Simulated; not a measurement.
# Ge (Fd-3m, 2 atoms in the cell): zone-centre modes against carrier density

Aim: how far do free carriers move the optical modes of Ge (Fd-3m, 2 atoms in the cell)?

Main program and level: unnamed code; DFT LDA, scalar-relativistic, plane waves, PAW; PAW set soft_1.

## (1) Starting point

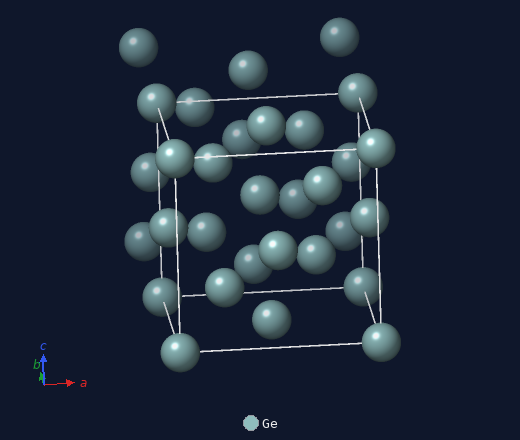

The cell as given, slightly off an axis (germanium teal). 1×2×1 cells are drawn. This picture shows the conventional cell, with its axes. Some periodic images of atoms are drawn too.

## (2) Bringing the structure to rest

The cell and atoms are relaxed, since residual forces and stress would shift the frequencies.

Input file input.yaml:

```yaml
crystal:
  lattice:
    - [0.0, 2.82891, 2.82891]
    - [2.82891, 0.0, 2.82891]
    - [2.82891, 2.82891, 0.0]
  atoms:
    - { symbol: Ge, position: [0.5, 0.5, 0.5] }
    - { symbol: Ge, position: [0.75, 0.75, 0.75] }
kpoints:
  mp_grid: { grid: [14, 14, 14] }
hamiltonian:
  xc: lda
  pseudopotentials: { kind: paw, paw: { folder: soft_1 }, xc_functional: pbe }
scf:
  occupations: { method: gaussian, width: 0.1 }
output:
  forces: true
  stress: true
  eigenvalues: true
  write_density: true
  write_potential: true
  elf: true
  volumetric_format: npy
relax:
  adjacent_minimum: "off"
  f_tol: 0.005
  max_steps: 80
  cell: { stress_tol: 0.05 }
```

Run with:

```sh
$ dft run input.yaml --threads 8 --pin off --max-ram 16384MiB --backend cpu --events-out ev --progress --plain --runs-dir out
```

Numbers of over 12 decimals in the logs are rounded to 6 here.

Log:

```text
Engine: dft, x86_64-unknown-linux-gnu
Pseudopotentials: kind: paw
Pseudopotential: Ge, paw, valence charge 14, recommended cutoff 420 eV (normal), soft_1/Ge.paw
Functional definition: SPW92
  exchange = slater_x
  correlation = pw_c
Crystal: 2 atoms, lattice volume = 45.278 Å³
Basis set: ecut = 420 eV, 893 PW (Γ)
Bands: 18, of which v1, the nominal top of the filled ones, is band 14 counted from 1 (13 counted from 0)
Symmetry: 48 space group operations
Space group: Fd-3m (ITA 227), of the structure as read, at distance tolerance 3.6e-5 Å
k-points: 104 of 2744
Non-local potential: Ge, projectors of the file, l = 0: 2, l = 1: 2, l = 2: 3, l = 3: 1
PAW form: soft (Blöchl's): semilocal exchange-correlation on the pseudo side does not see the compensation charge
PAW frozen core: Ge, regenerated for the run's functional, and the local potential with it (the file was generated under x = pbe(κ = 0.804, μ = 0.219515), c = pbe(β = 0.066725))
PAW one-centre angular grid: Ge, 590 points (default); XC on 64 Gauss nodes
Initial density: superposition of atomic densities (chi_scale 0.1, normalization cell)
Initial wavefunctions: pseudopotential atomic-orbital guess
Functional: x = slater, c = lda
SCF iter   1: F=—  HF=-8431.583316 eV  |F-HF|=—  |Δ(HF+E_count)|=         —  Δρ=3.46e-2  dr2=4.97e-1  ethr=3.10e-3  ⟨swp⟩=5.6  Hψ=8832  notcnv=0
preconditioner: auto → none  [insulator: Δε(μ)=0.189 eV  Ē_g=23.401 eV  σ=0.100 eV  W_gap=0.71  n_scr=14 (ndim 8)  ℏωp=29.2 eV  f_vac=0.000  D(μ)=0.02/eV (n_scr^D=0)  ε∞_Penn≈2.6]
SCF iter   2: F=—  HF=-8431.465385 eV  |F-HF|=—  |Δ(HF+E_count)|=   1.18e-1  Δρ=1.57e-2  dr2=8.10e-2  ethr=1.77e-3  ⟨swp⟩=2.0  Hψ=3115  notcnv=0
SCF iter   3: F=—  HF=-8431.450982 eV  |F-HF|=—  |Δ(HF+E_count)|=   1.44e-2  Δρ=2.20e-3  dr2=5.58e-4  ethr=2.89e-4  ⟨swp⟩=2.0  Hψ=2703  notcnv=0
SCF iter   4: F=—  HF=-8431.451177 eV  |F-HF|=—  |Δ(HF+E_count)|=   1.95e-4  Δρ=4.87e-4  dr2=8.31e-5  ethr=1.99e-6  ⟨swp⟩=2.0  Hψ=3071  notcnv=0
SCF iter   5: F=—  HF=-8431.450957 eV  |F-HF|=—  |Δ(HF+E_count)|=   2.20e-4  Δρ=5.67e-5  dr2=7.63e-7  ethr=2.97e-7  ⟨swp⟩=2.0  Hψ=3331  notcnv=0
SCF iter   6: F=—  HF=-8431.450954 eV  |F-HF|=—  |Δ(HF+E_count)|=   3.09e-6  Δρ=3.70e-5  dr2=3.07e-7  ethr=3.57e-10  ⟨swp⟩=9.4  Hψ=16019  notcnv=0
SCF iter   7: F=-8431.450954 eV  HF=-8431.450954 eV  |F-HF|=1.15e-8  |Δ(HF+E_count)|=   3.22e-7  Δρ=4.72e-6  dr2=4.39e-9  ethr=3.57e-10  ⟨swp⟩=6.0  Hψ=11438  notcnv=0
SCF 1 converged in 7 iterations: F = -8431.450954 eV  dr2 = 4.39e-9
  greatest PAW one-centre occupation: 0.998 electrons in one spin orbital (limit 2), on the Ge atom at site 1 (counted from 0), in its partial waves of l = 2
relax step   1: F+E_penalty+E_count = -8431.45095365 eV  Δ(F+E_penalty+E_count) = +0.000e0 eV  max|allowed force component| = 9.252e-18 eV/Å  Δτ_max = 0.0000 Å  P = -1.315 GPa  Ω = 45.278 Å³  (7 SCF iters, dr2 threshold 1.00e-7 eV, accepted)
Crystal: 2 atoms, lattice volume = 44.578 Å³
Initial density: handed on by an earlier stage of this run
Initial wavefunctions: those handed on with the density
iter 1 solved again at ethr=1.26e-6 eV; its pass at ethr=3.10e-3 eV (dr2=3.53e-4 eV) is discarded
SCF iter   1: F=—  HF=-8431.454649 eV  |F-HF|=—  |Δ(HF+E_count)|=         —  Δρ=7.81e-4  dr2=3.33e-4  ethr=1.26e-6  ⟨swp⟩=2.0  Hψ=10743  notcnv=0
preconditioner: auto → Kerker (q_TF=auto, 2.525 Å⁻¹)  [metal: Δε(μ)=0.099 eV  Ē_g=23.561 eV  σ=0.100 eV  W_gap=0.48  n_scr=14 (ndim 8)  ℏωp=29.4 eV  f_vac=0.055  D(μ)=0.04/eV (n_scr^D=0)]
SCF iter   2: F=—  HF=-8431.454603 eV  |F-HF|=—  |Δ(HF+E_count)|=   4.65e-5  Δρ=5.27e-4  dr2=1.75e-4  ethr=1.19e-6  ⟨swp⟩=1.0  Hψ=1872  notcnv=0
SCF iter   3: F=—  HF=-8431.454564 eV  |F-HF|=—  |Δ(HF+E_count)|=   3.89e-5  Δρ=1.34e-4  dr2=1.44e-5  ethr=6.25e-7  ⟨swp⟩=2.3  Hψ=2269  notcnv=0
SCF iter   4: F=—  HF=-8431.454560 eV  |F-HF|=—  |Δ(HF+E_count)|=   4.03e-6  Δρ=8.48e-5  dr2=3.30e-6  ethr=5.13e-8  ⟨swp⟩=2.0  Hψ=3329  notcnv=0
SCF iter   5: F=-8431.454561 eV  HF=-8431.454561 eV  |F-HF|=1.05e-8  |Δ(HF+E_count)|=   8.03e-7  Δρ=1.37e-5  dr2=7.78e-8  ethr=7.14e-10  ⟨swp⟩=6.3  Hψ=12131  notcnv=0
SCF 2 converged in 5 iterations: F = -8431.454561 eV  dr2 = 7.78e-8
relax step   2: F+E_penalty+E_count = -8431.45456058 eV  Δ(F+E_penalty+E_count) = -3.607e-3 eV  max|allowed force component| = 3.209e-17 eV/Å  Δτ_max = 0.0000 Å  P = -0.258 GPa  Ω = 44.578 Å³  energy of the carried Pulay correction = +1.351e-4 eV  (5 SCF iters, dr2 threshold 2.00e-7 eV, accepted)
Crystal: 2 atoms, lattice volume = 44.410 Å³
iter 1 solved again at ethr=8.45e-8 eV; its pass at ethr=3.10e-3 eV (dr2=2.36e-5 eV) is discarded
SCF iter   1: F=—  HF=-8431.454730 eV  |F-HF|=—  |Δ(HF+E_count)|=         —  Δρ=1.92e-4  dr2=2.14e-5  ethr=8.45e-8  ⟨swp⟩=2.0  Hψ=10513  notcnv=0
preconditioner: auto → none  [insulator: Δε(μ)=0.108 eV  Ē_g=23.575 eV  σ=0.100 eV  W_gap=0.52  n_scr=14 (ndim 8)  ℏωp=29.5 eV  f_vac=0.058  D(μ)=0.04/eV (n_scr^D=0)  ε∞_Penn≈2.6]
SCF iter   2: F=—  HF=-8431.454725 eV  |F-HF|=—  |Δ(HF+E_count)|=   5.21e-6  Δρ=8.41e-5  dr2=3.20e-6  ethr=7.63e-8  ⟨swp⟩=1.7  Hψ=1990  notcnv=0
SCF iter   3: F=-8431.454725 eV  HF=-8431.454725 eV  |F-HF|=1.04e-7  |Δ(HF+E_count)|=   3.65e-7  Δρ=2.15e-5  dr2=6.43e-8  ethr=5.97e-10  ⟨swp⟩=6.2  Hψ=12140  notcnv=0
SCF 3 converged in 3 iterations: F = -8431.454725 eV  dr2 = 6.43e-8
relax step   3: F+E_penalty+E_count = -8431.45472465 eV  Δ(F+E_penalty+E_count) = -1.641e-4 eV  max|allowed force component| = 2.776e-17 eV/Å  Δτ_max = 0.0000 Å  P = +0.009 GPa  Ω = 44.410 Å³  energy of the carried Pulay correction = +1.678e-4 eV  (3 SCF iters, dr2 threshold 1.67e-7 eV, accepted)
Initial wavefunctions: pseudopotential atomic-orbital guess (no wavefunctions were taken with the density)
iter 1 solved again at ethr=2.02e-7 eV; its pass at ethr=3.10e-3 eV (dr2=5.66e-5 eV) is discarded
SCF iter   1: F=—  HF=-8431.454558 eV  |F-HF|=—  |Δ(HF+E_count)|=         —  Δρ=2.24e-5  dr2=5.01e-8  ethr=2.02e-7  ⟨swp⟩=2.4  Hψ=12988  notcnv=0
preconditioner: auto → none  [insulator: Δε(μ)=0.107 eV  Ē_g=23.574 eV  σ=0.100 eV  W_gap=0.52  n_scr=14 (ndim 8)  ℏωp=29.5 eV  f_vac=0.059  D(μ)=0.04/eV (n_scr^D=0)  ε∞_Penn≈2.6]
SCF iter   2: F=—  HF=-8431.454558 eV  |F-HF|=—  |Δ(HF+E_count)|=   3.83e-7  Δρ=1.03e-5  dr2=2.19e-8  ethr=1.79e-10  ⟨swp⟩=2.0  Hψ=3332  notcnv=0
SCF iter   3: F=—  HF=-8431.454558 eV  |F-HF|=—  |Δ(HF+E_count)|=   2.57e-9  Δρ=4.66e-6  dr2=3.11e-9  ethr=7.81e-11  ⟨swp⟩=2.8  Hψ=3508  notcnv=0
SCF iter   4: F=—  HF=-8431.454558 eV  |F-HF|=—  |Δ(HF+E_count)|=  5.38e-10  Δρ=4.38e-7  dr2=3.36e-11  ethr=1.11e-11  ⟨swp⟩=2.8  Hψ=3462  notcnv=0
SCF iter   5: F=-8431.454558 eV  HF=-8431.454558 eV  |F-HF|=0.00e0  |Δ(HF+E_count)|=  1.82e-11  Δρ=3.65e-8  dr2=2.01e-13  ethr=1.00e-12  ⟨swp⟩=5.0  Hψ=7056  notcnv=0
SCF 4 converged in 5 iterations: F = -8431.454558 eV  dr2 = 2.01e-13
relax step   4: F+E_penalty+E_count = -8431.45455762 eV  Δ(F+E_penalty+E_count) = +1.670e-4 eV  max|allowed force component| = 6.881e-17 eV/Å  Δτ_max = 0.0000 Å  P = +0.008 GPa  Ω = 44.410 Å³  stress off target by 7.99e-3 GPa  SCF on the basis re-selected at this cell (its energy is not comparable with the rows above)  (5 SCF iters)
basis re-selected at this cell: Δ(F+E_penalty+E_count) = +1.670e-4 eV, ΔP = -0.001 GPa vs the last step (what re-selecting the basis moved, of the pressure what is left beyond the Pulay correction that the steps carried, after the strain that the cell walked since its last selection, with what the two solves' SCF thresholds leave and, on support functions, any second-order correction that the steps lacked; it is no m [...]
SCF converged after 5 iterations
Free energy (F): -8431.454558 eV
Harris-Foulkes:  -8431.454558 eV  (|F-HF|=0.00e0)
Internal energy: -8431.454346 eV  (E = F + TS)
E sigma→0 (E₀):  -8431.454452 eV
Entropy (-TS):   -0.000211 eV (-0.106 meV/atom)
Fermi energy:    8.511996 eV
--- Per-component energies (eV) ---
  E_band       = -305.035506
  E_kinetic    = 187.155338
  E_local      = -4483.568708  (includes V_loc(G=0)·N_el)
  E_nonlocal   = 442.109621
  E_hartree    = 2135.896732
  E_xc         = -143.191288
  E_vxc        = -131.725127  (∫ρ·V_xc dr)
  E_paw        = -3869.139441  (= ΣΔE_a)
  E_vpaw       = -590.800099  (= ΣTr[D̂ρ^β])
  E_aug_tail   = 0.000030  (compensation charges beyond the density's cutoff)
  E_ewald      = -2704.533285
  E_core_change = 3.816653  (= ΣΔE_core)
  E_smearing   = -0.000211  (= −TS)
  E_closure    = 0.000000  (closes the sum)
  Σ components = -8431.454558   (vs F -8431.454558, Δ=0.00e0)
--- Forces (eV/Å), atoms counted from 1 ---
  atom   1  Ge     0.00000000    -0.00000000    -0.00000000
  atom   2  Ge    -0.00000000     0.00000000     0.00000000
  max |Σ_I F_I| component: 3.70e-17 eV/Å
--- Stress (GPa, compression-positive) ---
        0.007991       0.000000      -0.000000
        0.000000       0.007991       0.000000
       -0.000000       0.000000       0.007991
  P = ⅓ Tr σ = 0.0080 GPa (0.080 kbar)
--- Band table (eV; the first three rows and the last of 104) ---
  k-point 0: bands = [... 10 lower, -4.4755, 8.4768, 8.4858, 8.4858, 8.4858, 11.0224, 11.0224, 11.0224]
  k-point 1: bands = [... 10 lower, -4.4121, 7.1506, 8.3562, 8.3562, 9.3625, 11.1943, 11.1943, 11.3005]
  k-point 2: bands = [... 10 lower, -4.2234, 5.7293, 8.0610, 8.0610, 9.4592, 11.5857, 11.5857, 12.2359]
  k-point 103: bands = [... 10 lower, -0.4280, -0.4280, 4.5128, 4.5128, 12.1310, 12.1310, 13.8650, 13.8650]
--- Relaxed structure (3 steps of the walk, 3 accepted, 1 SCFs on fresh bases) ---
  F+E_penalty+E_count = -8431.45455762 eV   max|allowed force component| = 6.881e-17 eV/Å   (the final SCF, on the basis selected at the relaxed cell)
  cell:  # Å, volume = 44.4098 Å³
    - [0, 2.810711, 2.810711]
    - [2.810711, 0, 2.810711]
    - [2.810711, 2.810711, 0]
  atoms:
    - { symbol: Ge, position: [0.500000, 0.500000, 0.500000] }
    - { symbol: Ge, position: [0.75, 0.75, 0.75] }
```

Run time: 3.6 s. Hardware: 8 threads of Intel Xeon at 2.70GHz, shared host; peak memory 0.46 GiB.

Step by step:

```csv
step,energy less that of the first step (eV),largest force component (eV/Å),pressure (GPa),volume (Å³)
1,0.0000,0.0000,-1.32,45.28
2,-0.0036,0.0000,-0.26,44.58
3,-0.0038,0.0000,0.01,44.41
4*,-0.0036,0.0000,0.01,44.41
```

Relaxation steps marked * repeat the geometry before them on a plane-wave basis chosen anew for their cell, so energy and pressure can jump there.

The run keeps the 48 symmetry operations that it works with, so distortions that break them were not tested.

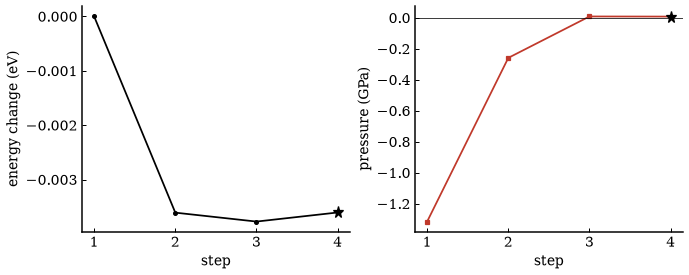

Energy and pressure along the relaxation. Stars mark steps on a basis chosen anew.

```csv
"conventional cell, symmetrised",before,after,change
a (Å),5.658,5.621,-0.6 %
b (Å),5.658,5.621,-0.6 %
c (Å),5.658,5.621,-0.6 %
volume (Å³/atom),22.64,22.20,-1.9 %
```

The relaxed structure:

```xyz
2
Lattice="0.0000 2.8107 2.8107 2.8107 0.0000 2.8107 2.8107 2.8107 0.0000" Properties=species:S:1:pos:R:3 pbc="T T T"
Ge    2.8107    2.8107    2.8107
Ge    4.2161    4.2161    4.2161
```

This step gave:

```yaml
pressure: 0.007991 GPa
volume_per_atom: 22.20 Å³
gap_on_the_k_mesh: 0 eV
```

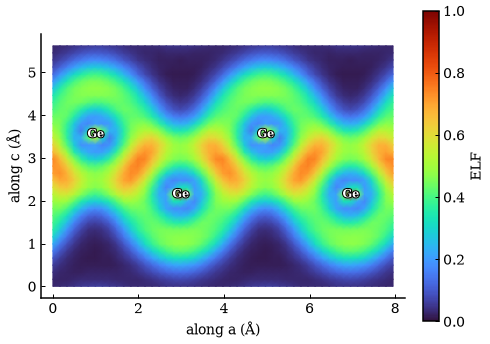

ELF in the ac plane of a cell with a along [110], b along [-110] and c along [001] of the cube at fractional y = 0.000, with atoms of Ge within 0.2 Å of it. It is the smooth field of the valence electrons, not physical close to the nuclei. The map starts off the cell's origin, so that atoms lie inside it.

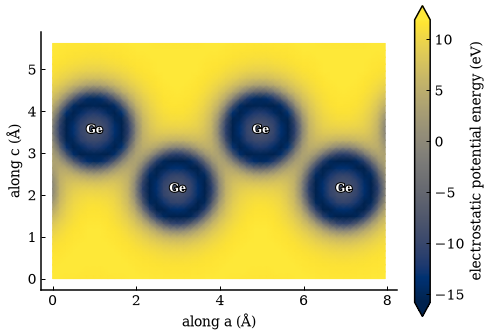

Electrostatic potential energy in the ac plane of a cell with a along [110], b along [-110] and c along [001] of the cube at fractional y = 0.000, with atoms of Ge within 0.2 Å of it. With pseudopotentials it is smooth inside the atoms' cores, unlike the true potential. The map starts off the cell's origin, so that atoms lie inside it.

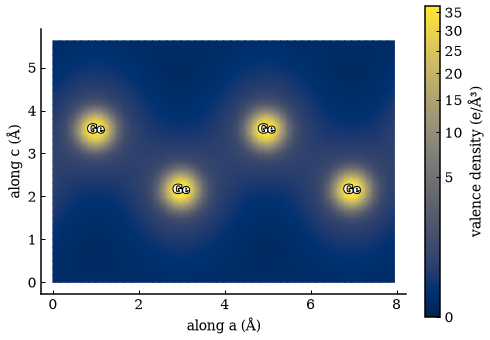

Valence density in the ac plane of a cell with a along [110], b along [-110] and c along [001] of the cube at fractional y = 0.000, with atoms of Ge within 0.2 Å of it. It is the smooth field of the valence electrons, not physical close to the nuclei. The map starts off the cell's origin, so that atoms lie inside it. The colour scale is stretched toward low values.

In this step the volume went from 22.64 to 22.20 Å³/atom.

## (3) Tight relaxation

Phonons need small forces and stress, so the relaxation is finished with tight tolerances on 16×16×16 k points.

Input file input.yaml:

```yaml
crystal:
  lattice:
    - [0.0, 2.8107112928, 2.8107112928]
    - [2.8107112928, 0.0, 2.8107112928]
    - [2.8107112928, 2.8107112928, 0.0]
  atoms:
    - { symbol: Ge, position: [0.5, 0.5, 0.5] }
    - { symbol: Ge, position: [0.75, 0.75, 0.75] }
kpoints:
  mp_grid: { grid: [16, 16, 16] }
hamiltonian:
  xc: lda
  pseudopotentials: { kind: paw, paw: { folder: soft_1 }, xc_functional: pbe }
scf:
  occupations: { method: methfessel_paxton, width: 0.2 }
output:
  forces: true
  stress: true
  eigenvalues: true
relax:
  adjacent_minimum: "off"
  f_tol: 0.001
  max_steps: 60
  cell: { stress_tol: 0.01 }
```

Log:

```text
[...]
Crystal: 2 atoms, lattice volume = 44.410 Å³
Basis set: ecut = 420 eV, 893 PW (Γ)
Bands: 18, of which v1, the nominal top of the filled ones, is band 14 counted from 1 (13 counted from 0)
Symmetry: 48 space group operations
[...]
k-points: 145 of 4096
[...]
k-point 144: bands = [... 10 lower, -0.4227, -0.4227, 4.4782, 4.4782, 12.8043, 12.8043, 13.1488, 13.1488]
--- Relaxed structure (1 steps of the walk, 1 accepted, 1 SCFs on fresh bases) ---
[...]
cell:  # Å, volume = 44.4098 Å³
    - [0.0, 2.8107112928, 2.8107112928]
    - [2.8107112928, 0.0, 2.8107112928]
    - [2.8107112928, 2.8107112928, 0.0]
  atoms:
    - { symbol: Ge, position: [0.5, 0.5, 0.5] }
    - { symbol: Ge, position: [0.750000, 0.750000, 0.750000] }
[key lines of the parts left out:]
SCF converged after 5 iterations
Free energy (F): -8431.454709 eV
Fermi energy:    8.513962 eV
P = ⅓ Tr σ = 0.0089 GPa (0.089 kbar)
```

Run time: 2.4 s. Hardware: 8 threads; peak memory 0.47 GiB; 13 s of CPU time.

Little changed from the start: no atom moved by 0.005 Å and no cell edge by 0.1 %.

Numbers from this step:

```
pressure : 0.008865 GPa
```

The forces vanish by symmetry and the pressure is 0.009 GPa, within the tolerances set. The cell now holds 22.20 Å³/atom.

## (4) Ground state of a member: no carriers

The cell of the neutral crystal is kept with no carriers. The bands are sampled on 30×30×30 points with Fermi-Dirac filling of 0.03 eV.

input.yaml, the sections that differ from step 3:

```yaml
kpoints:
  mp_grid: { grid: [30, 30, 30] }
scf:
  occupations: { method: fermi_dirac, width: 0.03 }
# crystal, hamiltonian, output: as in step 3
# relax: removed
```

Log:

```text
[...]
Crystal: 2 atoms, lattice volume = 44.410 Å³
Basis set: ecut = 420 eV, 893 PW (Γ)
Bands: 18, of which v1, the nominal top of the filled ones, is band 14 counted from 1 (13 counted from 0)
Symmetry: 48 space group operations
[...]
k-points: 752 of 27000
[...]
SCF iter   1: F=—  HF=-8431.592171 eV  |F-HF|=—  |Δ(HF+E_count)|=         —  Δρ=3.54e-2  dr2=5.09e-1  ethr=3.10e-3  ⟨swp⟩=6.0  Hψ=63248  notcnv=0
[...]
SCF iter   7: F=-8431.455109 eV  HF=-8431.455109 eV  |F-HF|=1.00e-8  |Δ(HF+E_count)|=   3.08e-7  Δρ=4.61e-6  dr2=4.10e-9  ethr=3.57e-10  ⟨swp⟩=3.0  Hψ=51169  notcnv=0
SCF 1 converged in 7 iterations: F = -8431.455109 eV  dr2 = 4.10e-9
[...]
SCF converged after 7 iterations
Free energy (F): -8431.455109 eV
[...]
Internal energy: -8431.455068 eV  (E = F + TS)
E sigma→0 (E₀):  -8431.455089 eV
Entropy (-TS):   -0.000041 eV (-0.020 meV/atom)
Fermi energy:    8.538540 eV
[...]
--- Stress (GPa, compression-positive) ---
        0.006330      -0.000000       0.000000
        0.000000       0.006330       0.000000
       -0.000000       0.000000       0.006330
  P = ⅓ Tr σ = 0.0063 GPa (0.063 kbar)
--- Band table (eV; the first three rows and the last of 752) ---
  k-point 0: bands = [... 10 lower, -4.4756, 8.4766, 8.4857, 8.4857, 8.4857, 11.0223, 11.0223, 11.0223]
  k-point 1: bands = [... 10 lower, -4.4618, 7.8855, 8.4557, 8.4557, 8.9851, 11.0621, 11.0621, 11.0746]
  k-point 2: bands = [... 10 lower, -4.4203, 7.2441, 8.3717, 8.3717, 9.3294, 11.1735, 11.1735, 11.2604]
  k-point 751: bands = [... 10 lower, -0.4239, -0.4239, 4.4858, 4.4858, 12.5482, 12.5482, 13.4143, 13.4143]
```

Wall time 5.1 s (8 threads); peak memory 0.78 GiB; 32 s of CPU time.

The forces vanish by symmetry.

[end of part 1 of 2]

[Logs are printed without paths, hosts, clocks, repeated set-up lines and the standing remarks that a program may print on its own settings, such as how far it seeks lower states.]

[Hosts, paths, dates, database ids (printed as entryN), source tags and the programs' standing remarks are cut or masked in the printed files.]
